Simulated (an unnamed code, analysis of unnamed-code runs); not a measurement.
# Moving an added hole between Mn sites in MnI2O6 (P2_1), part 2 of 3

Question: does an added hole stay on the Mn atom where it is started in MnI2O6 (P2_1), and if so, how high is the barrier for a hop to another Mn site nearby? Model: a cell of 72 host atoms.

unnamed code; plane-wave PAW DFT, PBEsol+U; relaxation of all atoms of a supercell at fixed charge in a uniform background; PAW set soft_1.

So far. Step 2 (The cell without the carrier): The largest displacement from an ideal site is 0.017 Å.

## (3) The hole on the first site

The nearest neighbour or neighbours of the site start displaced and the site's starting moment is changed by the carrier's spin, since a carrier doesn't trap itself in the undistorted lattice.

A.relax/input.yaml

```yaml
crystal:
  lattice:
    - [-5.67030864, 5.00215464, 9.64762703]
    - [5.55414344, -5.00215461, 9.63149648]
    - [5.67030861, 5.00215458, -9.64762701]
  atoms:
    - { symbol: Mn, position: [0.21476, 0.488064, 0.458058], spin: 5.0 }
    - { symbol: Mn, position: [0.214771, 0.988035, 0.958043], spin: 5.0 }
    - { symbol: Mn, position: [0.714551, 0.488031, 0.957869], spin: 5.0 }
    - { symbol: Mn, position: [0.714508, 0.987978, 0.4578], spin: 5.0 }
    - { symbol: Mn, position: [0.219591, 0.011107, 0.476129], spin: -5.0 }
    - { symbol: Mn, position: [0.219613, 0.511132, 0.976096], spin: -5.0 }
    - { symbol: Mn, position: [0.719607, 0.011183, 0.976049], spin: -5.0 }
    - { symbol: Mn, position: [0.719722, 0.511257, 0.476163], spin: -4.0 }
    - { symbol: I, position: [0.340842, 0.333642, 0.243644] }
    - { symbol: I, position: [0.340747, 0.833623, 0.743508] }
    - { symbol: I, position: [0.840667, 0.333559, 0.743518] }
    - { symbol: I, position: [0.840631, 0.833563, 0.243458] }
    - { symbol: I, position: [0.159541, 0.165581, 0.756597] }
    - { symbol: I, position: [0.159559, 0.665531, 0.25652] }
    - { symbol: I, position: [0.659778, 0.16567, 0.256688] }
    - { symbol: I, position: [0.65978, 0.665621, 0.756662] }
    - { symbol: I, position: [0.081845, 0.33446, 0.515901] }
    - { symbol: I, position: [0.081843, 0.83452, 0.015981] }
    - { symbol: I, position: [0.581823, 0.334543, 0.015939] }
    - { symbol: I, position: [0.581753, 0.834513, 0.515883] }
    - { symbol: I, position: [0.431033, 0.164684, 0.49676] }
    - { symbol: I, position: [0.430993, 0.66463, -0.003323] }
    - { symbol: I, position: [0.931249, 0.164666, -0.003141] }
    - { symbol: I, position: [0.931215, 0.664741, 0.496833] }
    - { symbol: O, position: [0.231624, 0.352216, 0.523964] }
    - { symbol: O, position: [0.231607, 0.852238, 0.024001] }
    - { symbol: O, position: [0.731466, 0.352173, 0.023765] }
    - { symbol: O, position: [0.731443, 0.852209, 0.523807] }
    - { symbol: O, position: [0.421317, 0.146976, 0.628792] }
    - { symbol: O, position: [0.421358, 0.646911, 0.128757] }
    - { symbol: O, position: [0.921441, 0.146985, 0.128842] }
    - { symbol: O, position: [0.91206, 0.640838, 0.621845] }
    - { symbol: O, position: [0.194271, 0.136944, 0.908295] }
    - { symbol: O, position: [0.194295, 0.636812, 0.408155] }
    - { symbol: O, position: [0.694583, 0.136961, 0.408379] }
    - { symbol: O, position: [0.6946, 0.636904, 0.908353] }
    - { symbol: O, position: [0.021011, 0.362307, 0.806963] }
    - { symbol: O, position: [0.021032, 0.86223, 0.306955] }
    - { symbol: O, position: [0.530672, 0.368938, 0.31486] }
    - { symbol: O, position: [0.521159, 0.862298, 0.807039] }
    - { symbol: O, position: [0.404554, 0.449048, 0.469097] }
    - { symbol: O, position: [0.404451, 0.949137, 0.96895] }
    - { symbol: O, position: [0.904426, 0.448921, 0.969] }
    - { symbol: O, position: [0.90433, 0.948936, 0.468903] }
    - { symbol: O, position: [0.269581, 0.050148, 0.704915] }
    - { symbol: O, position: [0.26962, 0.550116, 0.204857] }
    - { symbol: O, position: [0.76982, 0.050261, 0.204988] }
    - { symbol: O, position: [0.767587, 0.548228, 0.694495] }
    - { symbol: O, position: [0.174569, 0.475402, 0.749912] }
    - { symbol: O, position: [0.174553, 0.975473, 0.249978] }
    - { symbol: O, position: [0.676949, 0.477378, 0.260437] }
    - { symbol: O, position: [0.674556, 0.975471, 0.749909] }
    - { symbol: O, position: [0.024297, 0.023693, 0.948689] }
    - { symbol: O, position: [0.024235, 0.523765, 0.448611] }
    - { symbol: O, position: [0.524146, 0.023748, 0.448635] }
    - { symbol: O, position: [0.524092, 0.523691, 0.948522] }
    - { symbol: O, position: [0.119738, 0.187881, 0.534626] }
    - { symbol: O, position: [0.11983, 0.687959, 0.034772] }
    - { symbol: O, position: [0.619777, 0.187955, 0.034671] }
    - { symbol: O, position: [0.624295, 0.679823, 0.532151] }
    - { symbol: O, position: [0.096593, 0.311223, 0.181407] }
    - { symbol: O, position: [0.096564, 0.811309, 0.681373] }
    - { symbol: O, position: [0.596295, 0.311311, 0.68121] }
    - { symbol: O, position: [0.596261, 0.811255, 0.18116] }
    - { symbol: O, position: [0.357525, 0.172128, 0.228629] }
    - { symbol: O, position: [0.357451, 0.672163, 0.728619] }
    - { symbol: O, position: [0.857333, 0.172046, 0.728482] }
    - { symbol: O, position: [0.857255, 0.672075, 0.228471] }
    - { symbol: O, position: [0.306081, 0.327047, 0.934759] }
    - { symbol: O, position: [0.306087, 0.827029, 0.434739] }
    - { symbol: O, position: [0.802487, 0.335815, 0.436666] }
    - { symbol: O, position: [0.80626, 0.827145, 0.934842] }
total_charge: 1
basis:
  ecutwfc: 420
  xc_grid: 2
hamiltonian:
  xc: pbesol
  hubbard:
    sites: [{ species: Mn, l: d, u_eff: 4.0 }]
    projectors: ortho-atomic
  pseudopotentials: { kind: paw, paw: { folder: soft_1 }, xc_functional: pbe }
kpoints:
  mp_grid: { grid: [1, 1, 1] }
magnetization:
  spin_polarized: true
  initial_magnetization: 1
  spin_locking: { lock_magnetization: hard }
scf:
  occupations: { method: fermi_dirac, width: 0.01 }
  max_iter: 120
  lower_state_search: "off"
output:
  forces: true
relax:
  f_tol: 0.015
  max_steps: 70
  escape_saddle: false
checkpoint:
  write: "../A.relax.run"
  compress: false
  write_wavefunctions: true
  write_every: 100000
```

The run is started by

```
dft run input.yaml --threads 8 --pin off --max-ram 17899MiB --backend cpu --events-out ev --progress --plain --runs-dir out
```

Numbers of over 12 decimals in the logs are rounded to 6 here.

The program printed:

```text
[...]
Crystal: 72 atoms, lattice volume = 1082.445 Å³
Basis set: ecut = 420 eV, 21197 PW (Γ), exchange–correlation on 180×180×180 points (8 copies of the dense FFT grid, shifted against one another)
Bands: 412, of which v1, the nominal top of the filled ones, is band 340 counted from 1 (339 counted from 0)
Symmetry: 1 space group operations
[...]
k-points: 1
[...]
Starting moments: Σ|m| = 39 μB on 8 of 72 sites
[...]
SCF iter   1: F=—  HF=-176868.571158 eV  |F-HF|=—  |Δ(HF+E_count)|=         —  Δρ=2.21e-1 (↑2.18e-1 ↓2.21e-1)  dr2=2.01e3  dr2_m=1.51e2  M=1.000 μB ∫|m|=13.137 μB  β_m=0.30  ethr=3.10e-3  ⟨swp⟩=7.0  Hψ=3274  notcnv=0  defer=23
[...]
SCF iter  18: F=-176712.927522 eV  HF=-176712.927524 eV  |F-HF|=1.92e-6  |Δ(HF+E_count)|=   6.39e-7  Δρ=1.05e-5 (↑6.02e-6 ↓1.05e-5)  dr2=2.47e-6  dr2_m=1.63e-7  M=1.000 μB ∫|m|=39.158 μB  ethr=8.28e-10  ⟨swp⟩=3.5  Hψ=2191  notcnv=0
SCF 1 converged in 18 iterations: F = -176712.927522 eV  dr2 = 2.47e-6
[...]
relax step   1: F+E_penalty+E_count = -176712.92752187 eV  Δ(F+E_penalty+E_count) = +0.000e0 eV  max|allowed force component| = 1.222e0 eV/Å  Δτ_max = 0.0000 Å  (18 SCF iters, dr2 threshold 5.63e-6 eV, accepted)
[...]
relax step   2: F+E_penalty+E_count = -176713.16249195 eV  Δ(F+E_penalty+E_count) = -2.350e-1 eV  max|allowed force component| = 5.367e-1 eV/Å  Δτ_max = 0.1502 Å  (8 SCF iters, dr2 threshold 9.33e-5 eV, accepted)
relax step   3: F+E_penalty+E_count = -176713.25664843 eV  Δ(F+E_penalty+E_count) = -9.416e-2 eV  max|allowed force component| = 3.750e-1 eV/Å  Δτ_max = 0.0460 Å  (7 SCF iters, dr2 threshold 1.80e-5 eV, accepted)
relax step   4: F+E_penalty+E_count = -176713.31796554 eV  Δ(F+E_penalty+E_count) = -6.132e-2 eV  max|allowed force component| = 1.509e-1 eV/Å  Δτ_max = 0.0866 Å  (7 SCF iters, dr2 threshold 2.71e-5 eV, accepted)
relax step   5: F+E_penalty+E_count = -176713.32917672 eV  Δ(F+E_penalty+E_count) = -1.121e-2 eV  max|allowed force component| = 1.067e-1 eV/Å  Δτ_max = 0.0179 Å  (7 SCF iters, dr2 threshold 3.68e-6 eV, accepted)
relax step   6: F+E_penalty+E_count = -176713.33398002 eV  Δ(F+E_penalty+E_count) = -4.803e-3 eV  max|allowed force component| = 7.818e-2 eV/Å  Δτ_max = 0.0175 Å  (8 SCF iters, dr2 threshold 1.84e-6 eV, accepted)
relax step   7: F+E_penalty+E_count = -176713.33508286 eV  Δ(F+E_penalty+E_count) = -1.103e-3 eV  max|allowed force component| = 5.065e-2 eV/Å  Δτ_max = 0.0074 Å  (6 SCF iters, dr2 threshold 3.06e-6 eV, accepted)
relax step   8: F+E_penalty+E_count = -176713.33563546 eV  Δ(F+E_penalty+E_count) = -5.526e-4 eV  max|allowed force component| = 1.400e-2 eV/Å  Δτ_max = 0.0062 Å  (6 SCF iters, dr2 threshold 1.08e-6 eV, accepted)
iter 1 solved again at ethr=1.37e-10 eV; its pass at ethr=3.10e-3 eV (dr2=9.33e-7 eV) is discarded
[...]
SCF iter   3: F=-176713.335636 eV  HF=-176713.335636 eV  |F-HF|=3.08e-8  |Δ(HF+E_count)|=   1.01e-7  Δρ=2.97e-6 (↑1.25e-6 ↓2.97e-6)  dr2=8.69e-8  dr2_m=2.47e-8  M=1.000 μB ∫|m|=38.977 μB  ethr=1.47e-11  ⟨swp⟩=3.0  Hψ=2165  notcnv=0
SCF 9 converged in 3 iterations: F = -176713.335636 eV  dr2 = 8.69e-8
relax step   9: F+E_penalty+E_count = -176713.33563605 eV  Δ(F+E_penalty+E_count) = -5.891e-7 eV  max|allowed force component| = 1.401e-2 eV/Å  Δτ_max = 0.0000 Å  (3 SCF iters, accepted)
NSCF: frozen V_eff on 1 k-points
[...]
SCF converged after 3 iterations
Magnetization: 1.0000 μB (340.0000 up, 339.0000 down)
Absolute magnetization: 39.0036 μB (∫|ρ↑−ρ↓|, with the PAW one-centre terms)
[...]
Per-site moments (μB) at R_I (Å): [(4.186905, 0.882275), (4.185646, 0.881302), (4.180985, 0.880245), [... 69 left out ...]
Free energy (F): -176713.335636 eV
[...]
Internal energy: -176713.335636 eV  (E = F + TS)
E sigma→0 (E₀):  -176713.335636 eV
Fermi energy:    7.326248 (↑ 8.235725, ↓ 7.316573) eV
[...]
--- Forces (eV/Å), atoms counted from 1 ---
  atom   1  Mn    -0.00202328     0.00061813     0.00233283
  atom   2  Mn     0.00276289    -0.00021565    -0.00168053
  [... 3 atoms left out ...]
  atom   6  Mn     0.00090624    -0.00042467    -0.00036891
  [... 1 atom left out ...]
  atom   8  Mn     0.00765272    -0.00173330    -0.00658133
  atom   9  I     -0.00398924     0.00629967     0.00483470
  [... 10 atoms left out ...]
  atom  20  I     -0.00125784     0.00551642    -0.01170644
  [... 9 atoms left out ...]
  atom  30  O     -0.00017086    -0.00114100    -0.00000887
  [... 8 atoms left out ...]
  atom  39  O      0.00106178     0.00400519    -0.00216365
  [... 6 atoms left out ...]
  atom  46  O     -0.00131023     0.00063622     0.00049610
  [... 4 atoms left out ...]
  atom  51  O     -0.00246115     0.00069964     0.00060428
  [... 8 atoms left out ...]
  atom  60  O      0.00012169    -0.00265773     0.01072861
  [... 8 atoms left out ...]
  atom  69  O      0.00129996     0.00112665     0.00127871
  [... 3 atoms left out ...]
  max |Σ_I F_I| component: 7.85e-5 eV/Å
--- Band table (eV) ---
[...]
Occupation matrices written to <dir>
--- Relaxed structure (9 steps of the walk, 9 accepted, 0 SCFs on fresh bases) ---
  F+E_penalty+E_count = -176713.33563605 eV   max|allowed force component| = 1.401e-2 eV/Å
  atoms:
    - { symbol: Mn, position: [0.212886, 0.488653, 0.458640] }
    - { symbol: Mn, position: [0.213938, 0.988845, 0.959242] }
    [... 3 atoms left out ...]
    - { symbol: Mn, position: [0.223423, 0.512214, 0.979849] }
    [... 1 atom left out ...]
    - { symbol: Mn, position: [0.707662, 0.507715, 0.464713] }
    - { symbol: I, position: [0.340632, 0.339116, 0.245820] }
    [... 10 atoms left out ...]
    - { symbol: I, position: [0.584018, 0.824282, 0.505433] }
    [... 9 atoms left out ...]
    - { symbol: O, position: [0.424641, 0.650381, 0.133398] }
    [... 8 atoms left out ...]
    - { symbol: O, position: [0.524397, 0.374233, 0.311638] }
    [... 6 atoms left out ...]
    - { symbol: O, position: [0.272512, 0.549453, 0.208382] }
    [... 4 atoms left out ...]
    - { symbol: O, position: [0.662986, 0.474904, 0.239485] }
    [... 8 atoms left out ...]
    - { symbol: O, position: [0.621640, 0.671663, 0.519804] }
    [... 8 atoms left out ...]
    - { symbol: O, position: [0.308401, 0.327061, 0.938562] }
    [... 3 atoms left out ...]
```

The job ended after 1.9 min (8 threads of Arm Neoverse V2, shared host; peak memory 3 GiB).

The steps of the relaxation:

| step | energy less that of the first step (eV) | largest force component (eV/Å) |
| --- | --- | --- |
| 1 | 0.0000 | 1.2221 |
| 2 | -0.2350 | 0.5367 |
| 3 | -0.3291 | 0.3750 |
| 4 | -0.3904 | 0.1509 |
| 5 | -0.4017 | 0.1067 |
| 6 | -0.4065 | 0.0782 |
| 7 | -0.4076 | 0.0506 |
| 8 | -0.4081 | 0.0140 |
| 9 | -0.4081 | 0.0140 |

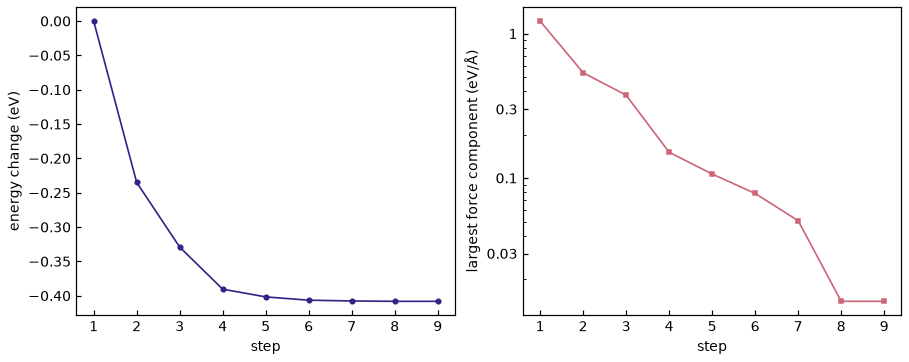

Energy and largest force along the relaxation.

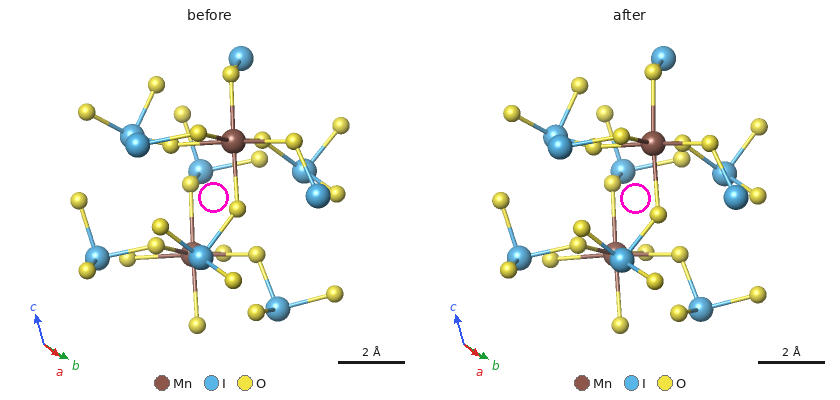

Before and after: the atoms that start within 5 Å of the centre. O62, which moves most, is ringed if it is among them. A ring with no atom in it marks the empty centre.

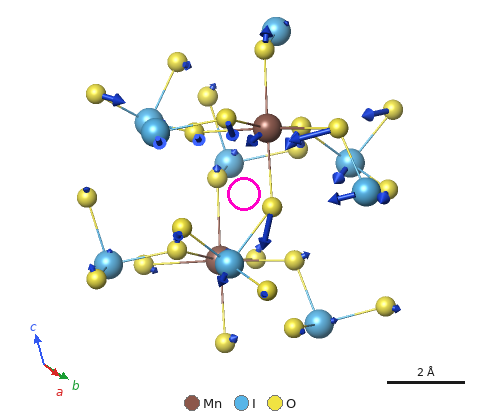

Displacements in the relaxation near the centre, exaggerated; the longest in the cell stands for 0.22 Å. A ring marks the centre wherever it is empty.

The atoms that moved most (Å):

| atom | dx | dy | dz | length |
| --- | --- | --- | --- | --- |
| O62 | 0.007 | -0.012 | -0.223 | 0.224 |
| O32 | -0.123 | -0.086 | -0.123 | 0.194 |
| O51 | -0.053 | -0.162 | 0.044 | 0.176 |
| O47 | 0.126 | -0.029 | 0.113 | 0.172 |
| O52 | -0.158 | 0.035 | -0.046 | 0.169 |
| O71 | 0.061 | -0.131 | 0.037 | 0.149 |
| I20 | -0.129 | 0.010 | 0.024 | 0.132 |
| I24 | -0.065 | -0.070 | -0.088 | 0.130 |

The moves above count from the input, in which the site's nearest neighbours were already displaced; the distances below compare with the cell without the carrier.

Distances from Mn8 without and with the hole:

| atom | without (Å) | with (Å) |
| --- | --- | --- |
| O39 | 2.14 | 1.96 |
| O32 | 2.14 | 1.96 |
| O71 | 2.16 | 1.96 |
| O60 | 2.18 | 1.98 |
| O48 | 2.18 | 2.21 |
| O51 | 2.20 | 2.21 |

The largest changes of the moments are 0.75 μB on Mn8, 0.05 μB on O71 and 0.04 μB on O32. The largest part sits on the chosen site.

## (4) The hole on the second site

The same start is made on the second site, to get the end of the hop.

B.relax/input.yaml

```yaml
crystal:
  lattice:
    - [-5.67030864, 5.00215464, 9.64762703]
    - [5.55414344, -5.00215461, 9.63149648]
    - [5.67030861, 5.00215458, -9.64762701]
  atoms:
    - { symbol: Mn, position: [0.21476, 0.488064, 0.458058], spin: 5.0 }
    - { symbol: Mn, position: [0.214771, 0.988035, 0.958043], spin: 5.0 }
[... 27 atom lines left out ...]
    - { symbol: O, position: [0.411953, 0.640688, 0.121743] }
[... 8 atom lines left out ...]
    - { symbol: O, position: [0.521223, 0.362338, 0.307113] }
[... 6 atom lines left out ...]
    - { symbol: O, position: [0.26733, 0.548089, 0.194324] }
[... 4 atom lines left out ...]
    - { symbol: O, position: [0.674711, 0.475492, 0.249994] }
[... 8 atom lines left out ...]
    - { symbol: O, position: [0.619722, 0.687927, 0.534632] }
[... 8 atom lines left out ...]
    - { symbol: O, position: [0.302293, 0.335611, 0.936515] }
[... 2 atom lines left out ...]
    - { symbol: O, position: [0.80626, 0.827145, 0.934842] }
total_charge: 1
basis:
  ecutwfc: 420
  xc_grid: 2
hamiltonian:
  xc: pbesol
  hubbard:
    sites: [{ species: Mn, l: d, u_eff: 4.0 }]
    projectors: ortho-atomic
  pseudopotentials: { kind: paw, paw: { folder: soft_1 }, xc_functional: pbe }
kpoints:
  mp_grid: { grid: [1, 1, 1] }
magnetization:
  spin_polarized: true
  initial_magnetization: 1
  spin_locking: { lock_magnetization: hard }
scf:
  occupations: { method: fermi_dirac, width: 0.01 }
  max_iter: 120
  lower_state_search: "off"
output:
  forces: true
relax:
  f_tol: 0.015
  max_steps: 70
  escape_saddle: false
checkpoint:
  write: "../B.relax.run"
  compress: false
  write_wavefunctions: true
  write_every: 100000
```

The program printed:

```text
[...]
Crystal: 72 atoms, lattice volume = 1082.445 Å³
Basis set: ecut = 420 eV, 21197 PW (Γ), exchange–correlation on 180×180×180 points (8 copies of the dense FFT grid, shifted against one another)
Bands: 412, of which v1, the nominal top of the filled ones, is band 340 counted from 1 (339 counted from 0)
Symmetry: 1 space group operations
[...]
k-points: 1
[...]
Starting moments: Σ|m| = 39 μB on 8 of 72 sites
[...]
SCF iter   1: F=—  HF=-176868.572131 eV  |F-HF|=—  |Δ(HF+E_count)|=         —  Δρ=2.21e-1 (↑2.18e-1 ↓2.21e-1)  dr2=2.01e3  dr2_m=1.51e2  M=1.000 μB ∫|m|=13.136 μB  β_m=0.30  ethr=3.10e-3  ⟨swp⟩=7.0  Hψ=3275  notcnv=0  defer=29
[...]
F+E_penalty+E_count = -176713.33563466 eV   max|allowed force component| = 1.411e-2 eV/Å
  atoms:
    - { symbol: Mn, position: [0.215004, 0.487836, 0.457985] }
    - { symbol: Mn, position: [0.217712, 0.990423, 0.958629] }
[...]
- { symbol: Mn, position: [0.207661, 0.507711, 0.964711] }
    [... 1 atom left out ...]
    - { symbol: Mn, position: [0.723422, 0.512215, 0.479847] }
    - { symbol: I, position: [0.343366, 0.336251, 0.246489] }
[...]
- { symbol: I, position: [0.584763, 0.836077, 0.522445] }
[...]
- { symbol: O, position: [0.397057, 0.623430, 0.102182] }
[...]
- { symbol: O, position: [0.522443, 0.364951, 0.307478] }
[...]
- { symbol: O, position: [0.268637, 0.551543, 0.203456] }
    [... 4 atoms left out ...]
    - { symbol: O, position: [0.679518, 0.477263, 0.254298] }
    [... 8 atoms left out ...]
    - { symbol: O, position: [0.623320, 0.689006, 0.540115] }
    [... 8 atoms left out ...]
    - { symbol: O, position: [0.291335, 0.343172, 0.928991] }
    [... 3 atoms left out ...]
[key lines of the parts left out:]
SCF converged after 3 iterations
Magnetization: 1.0000 μB (340.0000 up, 339.0000 down)
Free energy (F): -176713.335635 eV
Fermi energy:    7.326197 (↑ 8.235724, ↓ 7.316538) eV
```

Elapsed: 1.9 min, on 8 threads; peak memory 3 GiB.

Distances from Mn6 without and with the hole:

| atom | without (Å) | with (Å) |
| --- | --- | --- |
| O37 | 2.14 | 1.96 |
| O30 | 2.14 | 1.96 |
| O69 | 2.16 | 1.96 |
| O58 | 2.18 | 1.98 |
| O46 | 2.18 | 2.21 |
| O49 | 2.20 | 2.21 |

The largest changes of the moments are 0.75 μB on Mn6, 0.05 μB on O69 and 0.04 μB on O30. The largest part sits on the chosen site.

[end of part 2 of 3]

[Logs are printed without paths, hosts, clocks, repeated set-up lines and the standing remarks that a program may print on its own settings, such as how far it seeks lower states.]

[Hosts, paths, dates, database ids (printed as entryN), source tags and the programs' standing remarks are cut or masked in the printed files.]
